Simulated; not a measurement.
# In vacancy in NbInO₄: how the atoms around it move

An In vacancy in NbInO₄, a crystal with space group P2/c: neutral, in a supercell of 47 atoms whose total spin moment was set to 3 μB. The atoms were relaxed with PBEsol.

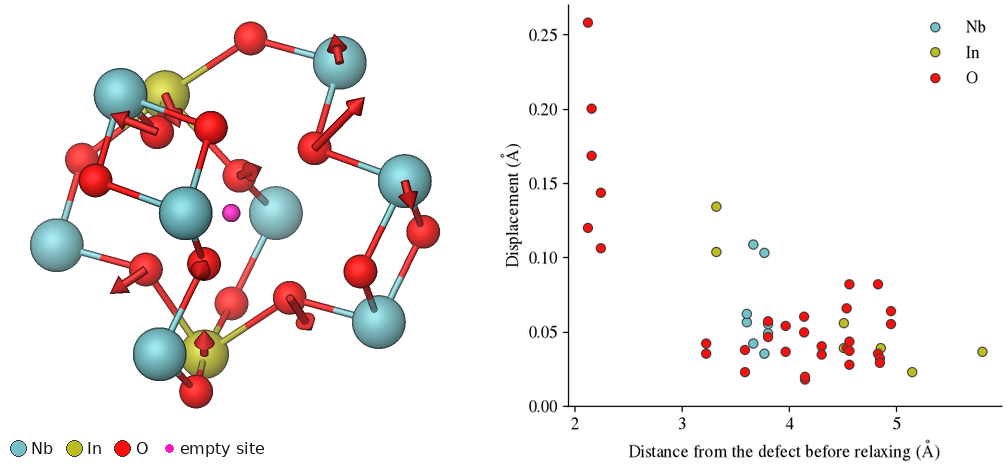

Left: the surroundings of the defect before relaxing, with arrows 6 times as long as the displacements. Right: how far each atom moves.

The nearest neighbours of the empty site are six O. Their distance from it grows from 2.17 to 2.32 Å on average. The largest displacement is 0.26 Å; beyond 4.5 Å, half the shortest distance between a defect and its periodic image, no atom moves by more than 0.09 Å.

Run time: 1.9 min on 4 threads of Intel Xeon Platinum 8488C (Sapphire Rapids), shared host (relaxation of atoms, PBEsol, spin-polarised, Nb8In7O32, 47 atoms, k-mesh 1×1×1, cutoff 420 eV).
